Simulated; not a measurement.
# C₄F₈: a spread of methods and bases

Aim: run C₄F₈ under a spread of inputs, and see what each costs and gives.

Computed with an electronic-structure code, Gaussian basis. Level: the settings change from run to run.

### 1 The molecule

An earlier PBE0-D4 in a triple-zeta def2 set relaxation fixed the geometry.

SMILES `F/C(=C(\F)C(F)(F)F)C(F)(F)F`, 12 atoms, charge 0, spin multiplicity 1.

Atoms are counted from 1 here; the program's logs count them from 0.

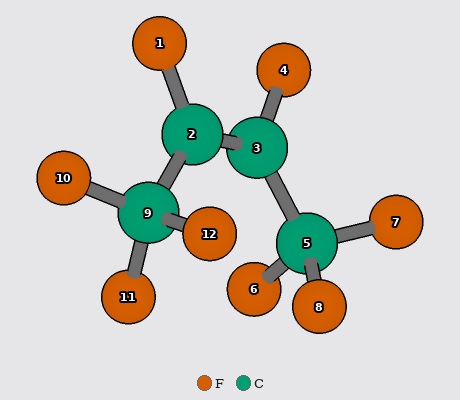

The structure; fluorine orange, carbon teal; atoms are numbered from 1 in the order of the file.

### 2 PBEsol/def2-SVPD

Set apart from the defaults: atoms shaken by 0.08 Å, D3(BJ) dispersion.

Contents of in.yaml:

```yaml
crystal:
  periodic: [false, false, false]
  atoms:
    - {symbol: F, position_ang: [-0.832303, -1.180578, 1.823400]}
    - {symbol: C, position_ang: [-0.386965, -0.543135, 0.869775]}
    - {symbol: C, position_ang: [-0.465809, 0.736961, 0.513258]}
    - {symbol: F, position_ang: [-1.458443, 1.487714, 1.333231]}
    - {symbol: C, position_ang: [0.027899, 1.589772, -0.623222]}
    - {symbol: F, position_ang: [-0.744266, 1.664188, -1.632787]}
    - {symbol: F, position_ang: [0.192318, 2.769459, -0.164279]}
    - {symbol: F, position_ang: [1.316040, 0.955448, -0.805325]}
    - {symbol: C, position_ang: [0.520366, -1.673849, -0.074253]}
    - {symbol: F, position_ang: [-0.104673, -2.833569, 0.026800]}
    - {symbol: F, position_ang: [0.265731, -1.527474, -1.409716]}
    - {symbol: F, position_ang: [1.742132, -1.624055, 0.266370]}
basis:
  gaussian: {orbitals: def2-SVPD}
hamiltonian: {xc: {name: PBEsol}, dispersion: d3bj}
```

On the command line:

```bash
dft run in.yaml --threads 4 --pin off --events-out ev --progress --plain --max-ram 66560MiB --backend cpu
```

What it wrote:

```text
Functional definition: PBEsol
  name "PBEsol"
  cite "Perdew et al., Phys. Rev. Lett. 100, 136406 (2008) doi:10.1103/PhysRevLett.100.136406"
  cite "Perdew, Burke & Ernzerhof, Phys. Rev. Lett. 77, 3865 (1996) doi:10.1103/PhysRevLett.77.3865"
  parent pbesol
  exchange = pbesol_x
  correlation = pbesol_c
2156 factors; their error is unknown
mean field evaluation 1: about -25752.5036 eV, gradient 5.6e1 eV
mean field evaluation 2: about -25744.2986 eV, gradient 9.3e1 eV
mean field evaluation 4: about -25757.4118 eV, gradient 6.2e0 eV
mean field evaluation 8: about -25757.4874 eV, gradient 2.7e-1 eV
mean field evaluation 16: about -25757.3565 eV, gradient 4.6e-4 eV
mean field -25757.35650682 eV, -946.5653926625 hartree, gradient 2.6e-5 eV, S^2 0.000000; 0 other end points of the search recorded, 0 dependent functions left out
reference -25757.35656714 eV, -946.5653948790 hartree; 48, 48 occupied and 216, 216 virtual orbitals, 2156 factors
Total energy: -25757.45658212 eV, -946.5690703618 hartree
```

It took 3 s on 4 threads of AMD EPYC 7R13, shared host.

### 3 SVWN5/aug-cc-pVDZ

Set apart from the defaults: multiplicity 3.

Contents of in.yaml:

```yaml
crystal:
  periodic: [false, false, false]
  atoms:
    - {symbol: F, position_ang: [-0.934783, -1.117925, 1.829134]}
    - {symbol: C, position_ang: [-0.361270, -0.591297, 0.761186]}
    - {symbol: C, position_ang: [-0.516409, 0.705615, 0.524001]}
    - {symbol: F, position_ang: [-1.275263, 1.420701, 1.336799]}
    - {symbol: C, position_ang: [0.073591, 1.530498, -0.598886]}
    - {symbol: F, position_ang: [-0.746333, 1.576056, -1.649597]}
    - {symbol: F, position_ang: [0.258674, 2.775482, -0.171601]}
    - {symbol: F, position_ang: [1.244120, 1.051302, -1.003794]}
    - {symbol: C, position_ang: [0.408995, -1.606263, -0.061724]}
    - {symbol: F, position_ang: [-0.049849, -2.822190, 0.211613]}
    - {symbol: F, position_ang: [0.264727, -1.392087, -1.366164]}
    - {symbol: F, position_ang: [1.710899, -1.584989, 0.222932]}
basis:
  gaussian: {orbitals: aug-cc-pVDZ}
magnetization: {spin_polarized: true, initial_magnetization: 2}
hamiltonian: {xc: {name: SVWN5}}
output: {forces: true}
```

On the command line:

```bash
dft run in.yaml --threads 4 --pin off --events-out ev --progress --plain --max-ram 66560MiB --backend cuda --devices 0, --max-vram 37GiB
```

What it wrote (excerpt; [...] marks lines left out):

```text
Functional definition: SVWN5
  name "SVWN5"
  cite "Dirac, Proc. Camb. Phil. Soc. 26, 376 (1930) doi:10.1017/S0305004100016108"
  cite "Slater, Phys. Rev. 81, 385 (1951) doi:10.1103/PhysRev.81.385"
  cite "Vosko, Wilk & Nusair, Can. J. Phys. 58, 1200 (1980) doi:10.1139/p80-159"
[...]
2376 factors; their error is unknown
[...]
mean field -25707.35708528 eV, -944.7279478117 hartree, gradient 1.7e-5 eV, S^2 2.002955; 1 other end points of the search recorded, 0 dependent functions left out
[...]
reference -25707.35715343 eV, -944.7279503161 hartree; 49, 47 occupied and 227, 229 virtual orbitals, 2376 factors
Total energy: -25707.35715343 eV, -944.7279503161 hartree
Atom 0 at    -0.934783    -1.117925     1.829134 Å, force     0.002632     0.312290     0.394448 eV/Å
Atom 1 at    -0.361270    -0.591297     0.761186 Å, force     1.328784    -9.816297     0.526127 eV/Å
Atom 2 at    -0.516409     0.705615     0.524001 Å, force    -0.004906     9.525648    -2.332560 eV/Å
Atom 3 at    -1.275263     1.420701     1.336799 Å, force    -0.396269    -0.259979     0.152566 eV/Å
Atom 4 at     0.073591     1.530498    -0.598886 Å, force    -0.408634    -0.898180     1.884650 eV/Å
Atom 5 at    -0.746333     1.576056    -1.649597 Å, force    -0.471275     0.127936    -0.948335 eV/Å
Atom 6 at     0.258674     2.775482    -0.171601 Å, force    -0.075545     0.764445     0.061976 eV/Å
Atom 7 at     1.244120     1.051302    -1.003794 Å, force     0.558050    -0.446337    -0.278216 eV/Å
Atom 8 at     0.408995    -1.606263    -0.061724 Å, force    -1.606236     1.078194     1.054845 eV/Å
Atom 9 at    -0.049849    -2.822190     0.211613 Å, force    -0.053616    -0.641394     0.248973 eV/Å
Atom 10 at     0.264727    -1.392087    -1.366164 Å, force     0.065066     0.306537    -0.771628 eV/Å
Atom 11 at     1.710899    -1.584989     0.222932 Å, force     1.061949    -0.052862     0.007155 eV/Å
Dipole moment:    -0.124533     0.015744     0.181780 e Å
```

It took 3.4 s on 1 × H100 (card shared with other runs) with 4 threads of AMD EPYC 7R13, shared host; peak host memory 0.87 GiB.

Largest force 9.920 eV/Å, dipole 1.06 D, ⟨S²⟩ 2.003.

### 4 rPW86-PBE/def2-mTZVPP

This run has multiplicity 3, D4 dispersion, the search for lower states set to full.

Changes to in.yaml since step 3:

```diff
@@ -16,5 +16,6 @@
 basis:
-  gaussian: {orbitals: aug-cc-pVDZ}
+  gaussian: {orbitals: def2-mTZVPP}
 magnetization: {spin_polarized: true, initial_magnetization: 2}
-hamiltonian: {xc: {name: SVWN5}}
+hamiltonian: {xc: {name: rPW86-PBE}, dispersion: d4}
+scf: {lower_state_search: full}
 output: {forces: true}
```

On the command line:

```bash
dft run in.yaml --threads 4 --pin off --events-out ev --progress --plain --max-ram 66560MiB --backend cpu
```

What it wrote (excerpt; [...] marks lines left out):

```text
Functional definition: rPW86-PBE
  name "rPW86-PBE"
  cite "Murray, Lee & Langreth, J. Chem. Theory Comput. 5, 2754 (2009) doi:10.1021/ct900365q"
  cite "Perdew, Burke & Ernzerhof, Phys. Rev. Lett. 77, 3865 (1996) doi:10.1103/PhysRevLett.77.3865"
  parent pbe
[...]
1952 factors; their error is unknown
[...]
mean field -25931.49325928 eV, -952.9648002811 hartree, gradient 3.0e-5 eV, S^2 2.005324; 8 other end points of the search recorded, 0 dependent functions left out
[...]
reference -25931.49334727 eV, -952.9648035147 hartree; 49, 47 occupied and 219, 221 virtual orbitals, 1952 factors
Total energy: -25931.84608861 eV, -952.9777665200 hartree
Atom 0 at    -0.934783    -1.117925     1.829134 Å, force    -0.526901    -0.109471     1.328242 eV/Å
Atom 1 at    -0.361270    -0.591297     0.761186 Å, force     1.569114    -9.339514     0.114660 eV/Å
Atom 2 at    -0.516409     0.705615     0.524001 Å, force     0.269768     8.982381    -2.624989 eV/Å
Atom 3 at    -1.275263     1.420701     1.336799 Å, force    -1.057366     0.335566     0.890224 eV/Å
Atom 4 at     0.073591     1.530498    -0.598886 Å, force    -0.588456    -1.090466     2.102045 eV/Å
Atom 5 at    -0.746333     1.576056    -1.649597 Å, force    -1.131847     0.132765    -1.737995 eV/Å
Atom 6 at     0.258674     2.775482    -0.171601 Å, force     0.138054     1.762804     0.388705 eV/Å
Atom 7 at     1.244120     1.051302    -1.003794 Å, force     1.521474    -0.705905    -0.585460 eV/Å
Atom 8 at     0.408995    -1.606263    -0.061724 Å, force    -1.719967     1.317090     1.258916 eV/Å
Atom 9 at    -0.049849    -2.822190     0.211613 Å, force    -0.422204    -1.645222     0.401588 eV/Å
Atom 10 at     0.264727    -1.392087    -1.366164 Å, force    -0.102237     0.380911    -1.806434 eV/Å
Atom 11 at     1.710899    -1.584989     0.222932 Å, force     2.050568    -0.020938     0.270497 eV/Å
Dipole moment:    -0.112578     0.013068     0.165099 e Å
```

Wall time 50 s (4 threads of AMD EPYC 7R13, shared host); peak memory 1.3 GiB.

Largest force 9.471 eV/Å, dipole 0.96 D, ⟨S²⟩ 2.005.

### 5 RPA/def2-mTZVPP

This run has finite nuclei, correlated electrons set to all.

Changes to in.yaml since step 4:

```diff
@@ -16,6 +16,4 @@
 basis:
-  gaussian: {orbitals: def2-mTZVPP}
-magnetization: {spin_polarized: true, initial_magnetization: 2}
-hamiltonian: {xc: {name: rPW86-PBE}, dispersion: d4}
-scf: {lower_state_search: full}
-output: {forces: true}
+  gaussian: {orbitals: def2-mTZVPP, nuclear_model: gaussian}
+hamiltonian: {xc: {name: PBE}}
+correlation: {method: rpa, electrons: all}
```

Same command.

What it wrote:

```text
Functional definition: PBE
  name "PBE"
  cite "Perdew, Burke & Ernzerhof, Phys. Rev. Lett. 77, 3865 (1996) doi:10.1103/PhysRevLett.77.3865"
  parent pbe
  parameter kappa = 0.804
  parameter beta = 0.06672455060314922
  exchange = pbe_x(kappa = kappa, mu = beta*pi^2/3)
  correlation = pbe_c(beta = beta)
2365 factors; integrals over basis functions are off by at most 1.1e-3 eV
mean field evaluation 1: about -25861.8504 eV, gradient 6.2e1 eV
mean field evaluation 2: about -25861.8449 eV, gradient 6.2e1 eV
mean field evaluation 4: about -25866.9201 eV, gradient 1.5e1 eV
mean field evaluation 8: about -25867.2831 eV, gradient 4.8e-1 eV
mean field evaluation 16: about -25867.2827 eV, gradient 1.4e-4 eV
mean field -25867.28268674 eV, -950.6051052637 hartree, gradient 7.4e-6 eV, S^2 0.000000; 0 other end points of the search recorded, 0 dependent functions left out
reference -25773.64072857 eV, -947.1638267737 hartree; 48, 48 occupied and 220, 220 virtual orbitals, 2365 factors
Total energy: -25871.73862566 eV, -950.7688579989 hartree
```

Run time: 14 s. Hardware: 4 threads of AMD EPYC 7R13, shared host; peak memory 1.1 GiB.

### 6 B97M-V/def2-mTZVPP

Options: charge -1, multiplicity 2, atoms shaken by 0.08 Å, high accuracy.

Contents of in.yaml:

```yaml
crystal:
  periodic: [false, false, false]
  atoms:
    - {symbol: F, position_ang: [-0.934646, -1.108856, 1.848577]}
    - {symbol: C, position_ang: [-0.233758, -0.552935, 0.723971]}
    - {symbol: C, position_ang: [-0.576236, 0.664771, 0.451044]}
    - {symbol: F, position_ang: [-1.328993, 1.374720, 1.212382]}
    - {symbol: C, position_ang: [0.007145, 1.518777, -0.629878]}
    - {symbol: F, position_ang: [-0.773624, 1.578477, -1.746886]}
    - {symbol: F, position_ang: [0.207767, 2.771834, -0.221106]}
    - {symbol: F, position_ang: [1.330625, 1.066679, -1.083986]}
    - {symbol: C, position_ang: [0.418181, -1.533622, 0.115599]}
    - {symbol: F, position_ang: [0.025990, -2.764278, 0.063830]}
    - {symbol: F, position_ang: [0.153468, -1.425944, -1.350327]}
    - {symbol: F, position_ang: [1.642232, -1.537251, 0.212853]}
basis:
  gaussian: {orbitals: def2-mTZVPP}
total_charge: -1
magnetization: {spin_polarized: true, initial_magnetization: 1}
hamiltonian: {xc: {name: B97M-V}}
accuracy: high
output: {forces: true}
```

Launched as before.

What it wrote (excerpt; [...] marks lines left out):

```text
Functional definition: B97M-V
  name "B97M-V"
  cite "Mardirossian & Head-Gordon, J. Chem. Phys. 142, 074111 (2015) doi:10.1063/1.4907719"
  cite "Becke, J. Chem. Phys. 107, 8554 (1997) doi:10.1063/1.475007"
  cite "Vydrov & Van Voorhis, J. Chem. Phys. 133, 244103 (2010) doi:10.1063/1.3521275"
  # Of w^i u^j: cxij and so on, Table III.
[...]
  gx(w, u) = cx00 + cx01*u + cx02*u^2 + (cx10 + cx11*u)*w
  gss(w, u) = css00 + css02*u^2 + css10*w + (css32*w^3 + css42*w^4)*u^2
  gos(w, u) = cos00 + cos01*u + cos03*u^3 + cos10*w + cos32*w^3*u^2
[...]
      + integral(e_c_pw_mod_opposite_spin*gos(b97_w_opposite, b97_u_opposite)) + vv10(b, c)
5508 factors; integrals over basis functions are off by at most 5.4e-8 eV
[...]
mean field -25882.47795265 eV, -951.1635209863 hartree, gradient 4.6e-8 eV, S^2 0.753387; 3 other end points of the search recorded, 0 dependent functions left out
[...]
Atom 2 at    -0.576236     0.664771     0.451044 Å, force     1.573592     3.841056    -5.637999 eV/Å
Atom 3 at    -1.328993     1.374720     1.212382 Å, force    -1.885297     2.198911     3.371364 eV/Å
Atom 4 at     0.007145     1.518777    -0.629878 Å, force     0.833538    -2.408348     0.669043 eV/Å
Atom 5 at    -0.773624     1.578477    -1.746886 Å, force     0.640228     0.362482    -0.514692 eV/Å
Atom 6 at     0.207767     2.771834    -0.221106 Å, force    -0.185541     0.470898    -0.098852 eV/Å
Atom 7 at     1.330625     1.066679    -1.083986 Å, force    -2.201325     0.670521     0.365512 eV/Å
Atom 8 at     0.418181    -1.533622     0.115599 Å, force    -2.569155    -1.116522    -5.019043 eV/Å
Atom 9 at     0.025990    -2.764278     0.063830 Å, force    -1.617055    -3.657931     3.412878 eV/Å
Atom 10 at     0.153468    -1.425944    -1.350327 Å, force     0.717226     1.996154    -2.306131 eV/Å
Atom 11 at     1.642232    -1.537251     0.212853 Å, force     7.450101     0.007577     0.088187 eV/Å
Dipole moment:     0.123797     0.221708     0.081327 e Å
```

Run time: 96 s. Hardware: 4 threads of AMD EPYC 7R13, shared host; peak memory 3.4 GiB.

Largest force 7.451 eV/Å, ⟨S²⟩ 0.753.

[end of part 1 of 2]
